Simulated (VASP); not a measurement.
# Which native defect does TiSi2 form most easily?, part 4 of 6

Wanted: a map of the native defects of TiSi2, all in one supercell and at one level. The start is a computed cell from the Materials Project.

VASP 6.6.1, plane waves and PAW; the level of theory is named at each step.

So far. Step 5 (Reference Ti): The run ended after 6 ionic steps, 0.136 eV below its first step, once forces and stress met EDIFFG = -0.02. Step 5 (Reference Ti): Energy at zero smearing: -17.06259 eV.

### 6. Relaxing the defect, 35 atoms, defect Ti vacancy

This step: LDA; plane waves and PAW (Ti, Si) (VASP 6.6.1).

System of this step: Ti11Si24. The cell holds 35 atoms: 11 Ti and 24 Si. Cell: a = 7.709 Å, b = 7.709 Å, c = 10.460 Å, α = 76.9°, β = 76.9°, γ = 118.4°. It derives from TiSi2. Nearest the centre at fractional (0.523, 0.727, 0.125): Si32 at 2.55 Å, Si30 at 2.55 Å, Si31 at 2.55 Å, Si35 at 2.55 Å, Si17 at 2.63 Å, Si14 at 2.63 Å, Si18 at 2.63 Å, Si20 at 2.63 Å.

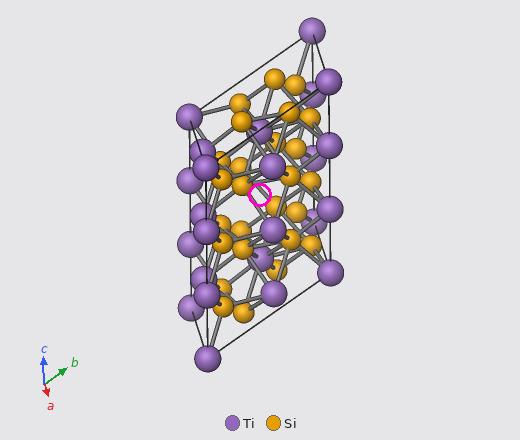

The cell of this step (titanium purple, silicon orange). A ring marks the centre wherever it is empty. Some periodic images of atoms are drawn too.

The host is treated as a metal, since its gap is under 0.3 eV or closed. The run keeps 2 symmetry operations, which cuts the number of k-points but bars distortions that break them. The atoms relax at the host's fixed cell.

INCAR reads:

```
SYSTEM = Ti11Si24
PREC = Normal
ENCUT = 300
EDIFF = 1E-05
NELM = 120
ISMEAR = 1
SIGMA = 0.2
LREAL = Auto
ALGO = Fast
GGA = CA
NBANDS = 96
LASPH = .TRUE.
LORBIT = 11
LWAVE = .FALSE.
LCHARG = .TRUE.
KPAR = 4
NCORE = 2
IBRION = 2
NSW = 50
ISIF = 2
EDIFFG = -0.03
POTIM = 0.4
MAXMIX = 40
ISYM = 2
```

POSCAR reads:

```
Ti11Si24
1.0
    1.7433413960      6.6223680439      3.5401535013
    1.7433413960     -6.6223680439      3.5401535013
   10.4600483760      0.0000000000      0.0000000000
Ti Si
11 24
Direct
    0.5226799000      0.7273201000      0.4583333300
    0.0226799000      0.2273201000      0.2916666700
    0.5226799000      0.7273201000      0.7916666700
    0.0226799000      0.2273201000      0.6250000000
    0.0226799000      0.2273201000      0.9583333300
    0.9773201000      0.7726799000      0.0416666700
    0.9773201000      0.7726799000      0.3750000000
    0.4773201000      0.2726799000      0.2083333300
    0.9773201000      0.7726799000      0.7083333300
    0.4773201000      0.2726799000      0.5416666700
    0.4773201000      0.2726799000      0.8750000000
    0.8745008300      0.3754991700      0.1250000000
    0.8745008300      0.3754991700      0.4583333300
    0.3745008300      0.8754991700      0.2916666700
    0.8745008300      0.3754991700      0.7916666700
    0.3745008300      0.8754991700      0.6250000000
    0.3745008300      0.8754991700      0.9583333300
    0.6254991700      0.1245008300      0.0416666700
    0.6254991700      0.1245008300      0.3750000000
    0.1254991700      0.6245008300      0.2083333300
    0.6254991700      0.1245008300      0.7083333300
    0.1254991700      0.6245008300      0.5416666700
    0.1254991700      0.6245008300      0.8750000000
    0.1847297800      0.0652702200      0.1250000000
    0.1847297800      0.0652702200      0.4583333300
    0.6847297800      0.5652702200      0.2916666700
    0.1847297800      0.0652702200      0.7916666700
    0.6847297800      0.5652702200      0.6250000000
    0.6847297800      0.5652702200      0.9583333300
    0.3152702200      0.4347297800      0.0416666700
    0.3152702200      0.4347297800      0.3750000000
    0.8152702200      0.9347297800      0.2083333300
    0.3152702200      0.4347297800      0.7083333300
    0.8152702200      0.9347297800      0.5416666700
    0.8152702200      0.9347297800      0.8750000000
```

KPOINTS reads:

```
Automatic mesh
0
Gamma
4 4 3
0 0 0
```

The projector-augmented-wave data sets are Ti and Si (LDA family, release 64).

On the command line:

```console
$ mpirun -np 8 vasp_std
```

Log:

```text
[banner, memory and clock lines left out]
running    8 mpi-ranks, on    1 nodes
 distrk:  each k-point on    2 cores,    4 groups
 distr:  one band on    2 cores,    1 groups

 POSCAR found type information on POSCAR TiSi
 POSCAR found :  2 types and      35 ions
 LDA part: xc-table for (Slater(with rela. corr.)+CA(PZ))
 , standard interpolation
 POSCAR, INCAR and KPOINTS ok, starting setup
 FFT: planning ... GRIDC
 FFT: planning ... GRID_SOFT
 FFT: planning ... GRID
 WAVECAR not read
 entering main loop
       N       E                     dE             d eps       ncg     rms          rms(c)
DAV:   1     0.627721962043E+03    0.62772E+03   -0.33548E+04  3264   0.826E+02
DAV:   2    -0.153493437501E+03   -0.78122E+03   -0.74539E+03  3264   0.248E+02
DAV:   3    -0.271412747848E+03   -0.11792E+03   -0.11320E+03  4568   0.873E+01
DAV:   4    -0.276689195147E+03   -0.52764E+01   -0.51982E+01  4312   0.197E+01
DAV:   5    -0.276795635681E+03   -0.10644E+00   -0.10608E+00  4256   0.295E+00    0.624E+01
RMM:   6    -0.257478891799E+03    0.19317E+02   -0.12973E+02  3267   0.384E+01    0.126E+01
RMM:   7    -0.257330036776E+03    0.14886E+00   -0.21729E+01  3289   0.157E+01    0.158E+01
RMM:   8    -0.257703349347E+03   -0.37331E+00   -0.83722E+00  3381   0.547E+00    0.429E+00
RMM:   9    -0.257692925585E+03    0.10424E-01   -0.27355E+00  3265   0.672E+00    0.695E+00
RMM:  10    -0.257608595924E+03    0.84330E-01   -0.64653E-01  3270   0.265E+00    0.504E+00
RMM:  11    -0.257575191485E+03    0.33404E-01   -0.17026E-01  3403   0.129E+00    0.280E+00
RMM:  12    -0.257560285317E+03    0.14906E-01   -0.75713E-02  3522   0.698E-01    0.215E+00
RMM:  13    -0.257555380587E+03    0.49047E-02   -0.48948E-02  3303   0.579E-01    0.152E+00
RMM:  14    -0.257554401276E+03    0.97931E-03   -0.31279E-02  3498   0.439E-01    0.411E-01
RMM:  15    -0.257553444873E+03    0.95640E-03   -0.58511E-03  3312   0.253E-01    0.364E-01
RMM:  16    -0.257553514198E+03   -0.69325E-04   -0.29033E-03  3379   0.119E-01    0.261E-01
RMM:  17    -0.257553473310E+03    0.40887E-04   -0.69950E-04  3425   0.800E-02    0.926E-02
RMM:  18    -0.257553390859E+03    0.82452E-04   -0.53578E-04  3272   0.710E-02    0.295E-02
RMM:  19    -0.257553410598E+03   -0.19740E-04   -0.23391E-04  3158   0.300E-02    0.302E-02
RMM:  20    -0.257553409283E+03    0.13148E-05   -0.33787E-05  2520   0.169E-02
   1 F= -.25755341E+03 E0= -.25755506E+03  d E =-.257553E+03
 curvature:   0.00 expect dE= 0.000E+00 dE for cont linesearch  0.000E+00
 trial: gam= 0.00000 g(F)=  0.200E+00 g(S)=  0.000E+00 ort = 0.000E+00 (trialstep = 0.100E+01)
 search vector abs. value=  0.200E+00
 bond charge predicted
       N       E                     dE             d eps       ncg     rms          rms(c)
DAV:   1    -0.257705044819E+03   -0.15163E+00   -0.25502E+00  3776   0.379E+00    0.626E-01
RMM:   2    -0.257715674633E+03   -0.10630E-01   -0.15009E-01  3266   0.150E+00    0.587E-01
RMM:   3    -0.257717553938E+03   -0.18793E-02   -0.43710E-02  3354   0.698E-01    0.483E-01
RMM:   4    -0.257718228152E+03   -0.67421E-03   -0.16649E-02  3571   0.399E-01    0.347E-01
RMM:   5    -0.257717719833E+03    0.50832E-03   -0.73086E-03  3272   0.295E-01    0.151E-01
RMM:   6    -0.257718073386E+03   -0.35355E-03   -0.49058E-03  3312   0.167E-01    0.142E-01
RMM:   7    -0.257717544908E+03    0.52848E-03   -0.19930E-03  3264   0.193E-01    0.126E-01
RMM:   8    -0.257717534972E+03    0.99355E-05   -0.83387E-04  3270   0.656E-02    0.900E-02
RMM:   9    -0.257717542458E+03   -0.74857E-05   -0.16505E-04  3274   0.508E-02    0.418E-02
RMM:  10    -0.257717546621E+03   -0.41638E-05   -0.86169E-05  2937   0.214E-02
   2 F= -.25771755E+03 E0= -.25771953E+03  d E =-.164137E+00
[... from here on, the cycles between the ionic steps are left out ...]
   3 F= -.25783714E+03 E0= -.25783996E+03  d E =-.283733E+00
   4 F= -.25790448E+03 E0= -.25790715E+03  d E =-.673335E-01
   5 F= -.25792169E+03 E0= -.25792425E+03  d E =-.845447E-01
   6 F= -.25793135E+03 E0= -.25793366E+03  d E =-.966192E-02
   7 F= -.25793150E+03 E0= -.25793377E+03  d E =-.981717E-02
   8 F= -.25793414E+03 E0= -.25793637E+03  d E =-.263324E-02
   9 F= -.25793440E+03 E0= -.25793661E+03  d E =-.290073E-02
  10 F= -.25793556E+03 E0= -.25793782E+03  d E =-.115377E-02
  11 F= -.25793571E+03 E0= -.25793800E+03  d E =-.130224E-02
 curvature:  -1.80 expect dE=-0.614E-03 dE for cont linesearch -0.232E-06
 trial: gam= 0.38037 g(F)=  0.341E-03 g(S)=  0.000E+00 ort =-0.130E-04 (trialstep = 0.194E+01)
 search vector abs. value=  0.520E-03
 bond charge predicted
       N       E                     dE             d eps       ncg     rms          rms(c)
DAV:   1    -0.257936022653E+03   -0.31525E-03   -0.21568E-02  3376   0.365E-01    0.736E-02
RMM:   2    -0.257936065894E+03   -0.43241E-04   -0.10666E-03  3264   0.133E-01    0.750E-02
RMM:   3    -0.257936089637E+03   -0.23743E-04   -0.25468E-04  3418   0.514E-02    0.850E-02
RMM:   4    -0.257936074094E+03    0.15544E-04   -0.62715E-05  3270   0.313E-02    0.532E-02
RMM:   5    -0.257936075194E+03   -0.11006E-05   -0.38261E-05  2536   0.171E-02
  12 F= -.25793608E+03 E0= -.25793835E+03  d E =-.368419E-03
 trial-energy change:   -0.000368  1 .order   -0.000372   -0.000652   -0.000091
 step:   2.2555(harm=  2.2555)  dis= 0.00504  next Energy=  -257.936086 (dE=-0.379E-03)
 reached required accuracy - stopping structural energy minimisation
```

Run time: 4.6 min. Hardware: 8 MPI ranks of AMD EPYC 7R43, shared host; peak memory 1.9 GiB.

Parts of OUTCAR (step 6):

```text
   k-points           NKPTS =     17   k-points in BZ     NKDIM =     17   number of bands    NBANDS=     96

   NELECT =     140.0000    total number of electrons

 E-fermi :   8.3295

 k-point     1 :       0.0000    0.0000    0.0000
  band No.  band energies     occupation
    ...
     67       7.3235      2.00000
     68       7.4594      2.00000
     69       7.4815      2.00000
     70       7.7013      2.00008
     71       8.2610      1.54361
     72       9.0939     -0.00000
     73       9.1862     -0.00000
     74       9.1983     -0.00000
     75       9.3294     -0.00000
     76       9.3939     -0.00000
    ...

  Total       -4.2032981     -3.7425575     -6.5740253      0.0000000      0.0000000     -0.2205902
  in kB      -13.7309846    -12.2258755    -21.4754791      0.0000000      0.0000000     -0.7206059
  external PRESSURE =     -15.8107797 kB  Pullay stress =       0.0000000 kB

 POSITION                                       TOTAL-FORCE (eV/Angst)
 -----------------------------------------------------------------------------------
      6.96006     -1.34261      4.43548        -0.005937      0.002343     -0.003339
      3.48116     -1.33995      0.85744        -0.005056     -0.004810      0.001773
     10.47336     -1.34261      4.41490         0.005937      0.002343      0.003339
      6.97337     -1.32555      0.88504         0.000000     -0.002049     -0.000000
     10.46557     -1.33995      0.91264         0.005056     -0.004810     -0.001773
      3.49909      1.37574      6.21894        -0.003798     -0.008351      0.003885
      6.96997      1.37743      6.20358         0.001574      0.001854      0.003125
      3.47428      1.37574      2.63145         0.003798     -0.008351     -0.003885
     10.45335      1.35753      6.18878         0.000967      0.001121     -0.004669
      6.98006      1.35753      2.66160        -0.000967      0.001121      0.004669
     10.46345      1.37743      2.64680        -0.001574      0.001854     -0.003125
      3.48668      3.29264      4.42519        -0.000000     -0.002422     -0.000000
      6.96924      3.30229      4.41795        -0.001884      0.001521     -0.002132
      5.21211     -3.27105      4.42860         0.000148      0.001102     -0.001801
     10.46417      3.30229      4.43243         0.001884      0.001521      0.002132
      8.71671     -3.32212      4.42519         0.000000     -0.001671     -0.000000
     12.22130     -3.27105      4.42179        -0.000148      0.001102      0.001801
      1.74060      3.40532      2.63091         0.000843     -0.003998      0.009372
      5.23342      3.31599      2.65357        -0.002368     -0.001248      0.000664
      3.48943     -3.21705      2.67932        -0.000843     -0.003998     -0.009372
      8.71300      3.32434      2.64813         0.003341     -0.001613      0.000037
      6.97707     -3.29802      2.66210        -0.003341     -0.001613     -0.000037
     10.45666     -3.30637      2.65666         0.002368     -0.001248     -0.000664
      1.74334      0.69192      0.88504         0.000000      0.000831     -0.000000
[...]
-----------------------------------------------------------------------------------
    total drift:                                0.000000      0.013939     -0.000000

  FREE ENERGIE OF THE ION-ELECTRON SYSTEM (eV)
  ---------------------------------------------------
  free  energy   TOTEN  =      -257.9360751942 eV

  energy  without entropy=     -257.9429035880  energy(sigma->0) =     -257.93835133

[... 6 parts as in an earlier step ...]

[... 11 further parts left out ...]
```

The run keeps the 2 symmetry operations of its start, so it cannot find a distortion of lower symmetry.

Relaxation path:

```tsv
step	energy less that of the first step (eV)	largest force (eV/Å)
1	0.0000	0.9314
2	-0.1641	0.6207
3	-0.2837	0.4159
4	-0.3511	0.2164
5	-0.3683	0.1746
6	-0.3779	0.0841
7	-0.3781	0.0884
8	-0.3807	0.0922
9	-0.3810	0.0961
10	-0.3821	0.0405
11	-0.3823	0.0330
12	-0.3827	0.0159
```

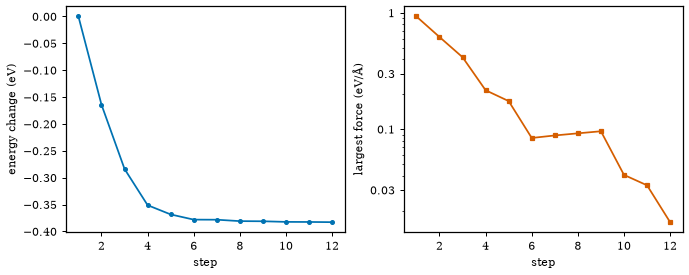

Energy and largest force along the relaxation.

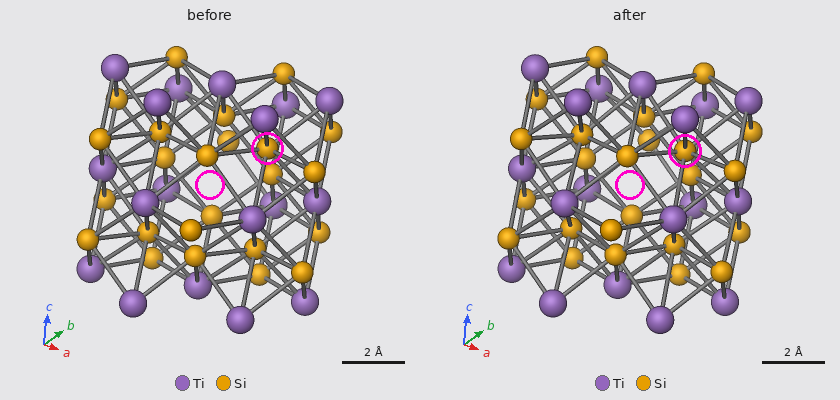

Before and after: the atoms that start within 5 Å of the centre. Si32, which moves most, is ringed if it is among them. A ring with no atom in it marks the empty centre.

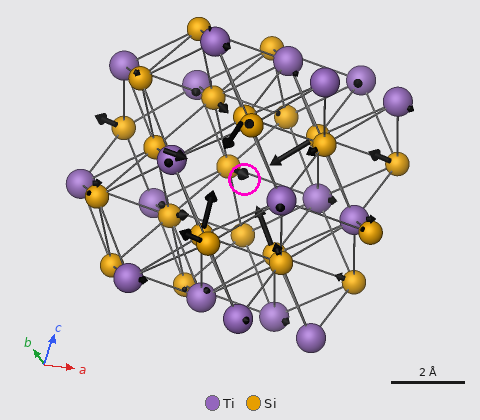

Displacements in the relaxation near the centre, exaggerated; the longest in the cell stands for 0.16 Å. A ring marks the centre wherever it is empty.

The atoms that moved most (Å):

```tsv
atom	dx	dy	dz	length
Si32	-0.124	-0.070	-0.074	0.160
Si30	0.124	-0.070	0.074	0.160
Si31	-0.110	-0.073	0.060	0.145
Si35	0.110	-0.073	-0.060	0.145
Si24	0.000	-0.099	0.000	0.099
Si18	-0.003	0.088	-0.024	0.091
Si20	0.003	0.088	0.024	0.091
Si17	0.018	0.047	-0.003	0.050
```

The relaxed structure:

```xyz
35
Lattice="1.7433 6.6224 3.5402 1.7433 -6.6224 3.5402 10.4600 0.0000 0.0000" Properties=species:S:1:pos:R:3 pbc="T T T"
Ti    6.9601   -1.3426    4.4355
Ti    3.4812   -1.3400    0.8574
Ti   10.4734   -1.3426    4.4149
Ti    6.9734   -1.3256    0.8850
Ti   10.4656   -1.3400    0.9126
Ti    3.4991    1.3757    6.2189
Ti    6.9700    1.3774    6.2036
Ti    3.4743    1.3757    2.6314
Ti   10.4534    1.3575    6.1888
Ti    6.9801    1.3575    2.6616
Ti   10.4634    1.3774    2.6468
Si    3.4867    3.2926    4.4252
Si    6.9692    3.3023    4.4180
Si    5.2121   -3.2710    4.4286
Si   10.4642    3.3023    4.4324
Si    8.7167   -3.3221    4.4252
Si   12.2213   -3.2710    4.4218
Si    1.7406    3.4053    2.6309
Si    5.2334    3.3160    2.6536
Si    3.4894   -3.2171    2.6793
Si    8.7130    3.3243    2.6481
Si    6.9771   -3.2980    2.6621
Si   10.4567   -3.3064    2.6567
Si    1.7433    0.6919    0.8850
Si    5.2293    0.7647    0.9102
Si    5.1984    0.7602    4.4229
Si    8.7175    0.7647    0.8599
Si    8.7167    0.8173    4.4252
Si   12.2350    0.7602    4.4275
Si    1.8669   -0.8613    2.7292
Si    5.1201   -0.8637    2.7147
Si    5.1065   -0.8613    6.1211
Si    8.7109   -0.7709    2.6606
Si    8.7225   -0.7709    6.1898
Si   12.3133   -0.8637    6.1356
```

Numbers from this step:

| Item | Value |
| --- | --- |
| electronic cycles | 126 |
| electrons | 140 |
| free energy (TOTEN) | -257.9361 eV |
| energy at zero smearing | -257.9384 eV |
| Fermi energy | 8.329 eV |

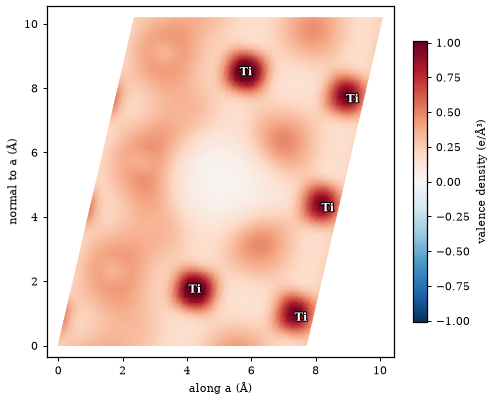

Valence density in the ac plane at fractional y = 0.727, through the centre, with atoms of Ti within 0.45 Å of it. It is the smooth field of the valence electrons, not physical close to the nuclei.

The run ended after 12 ionic steps, 0.383 eV below its first step, once the forces on the free atoms met EDIFFG = -0.03.

The 10 first neighbours (Si) lie 2.62 Å from the site on average (2.55 to 2.77) in the perfect crystal and 2.53 Å on average after the relaxation (-3.5 %, spread from 2.40 to 2.72 Å).

### 7. This defect's formation energies, 35 atoms, defect vacancy, element Ti

This step: point defect, LDA; plane waves and PAW (VASP 6.6.1).

No new run; the numbers come from the runs before.

This step gave:

```
formation energy of the neutral defect : 3.037 eV
host formation enthalpy                : -0.6709 eV/atom
```

Formation energy:

```tsv
formation energy (eV)	largest move (Å)
3.037	0.1603
```

The formation energy is the energy of the relaxed defect cell less that of the perfect cell, with each removed atom booked to its reference and each added atom taken from it.

References, in eV an atom: Si -5.958 (crystal Fd-3m) and Ti -8.531 (crystal P6_3/mmc). They were run at the supercell's cutoff and functional, without U, and count each element from its own phase.

(Continued in part 5 of 6.)

[Lines on the potential files, build, host, timing and source positions are cut from VASP's logs without a mark.]

[Logs are printed without paths, hosts, clocks, repeated set-up lines and the standing remarks that a program may print on its own settings, such as how far it seeks lower states.]

[Hosts, paths, dates, database ids (printed as entryN), source tags and the programs' standing remarks are cut or masked in the printed files.]

[Runs that stopped without an error message from VASP are left out.]

[In band tables of VASP the shares of atoms and orbitals are scaled to a sum of 1 inside the atoms' spheres.]
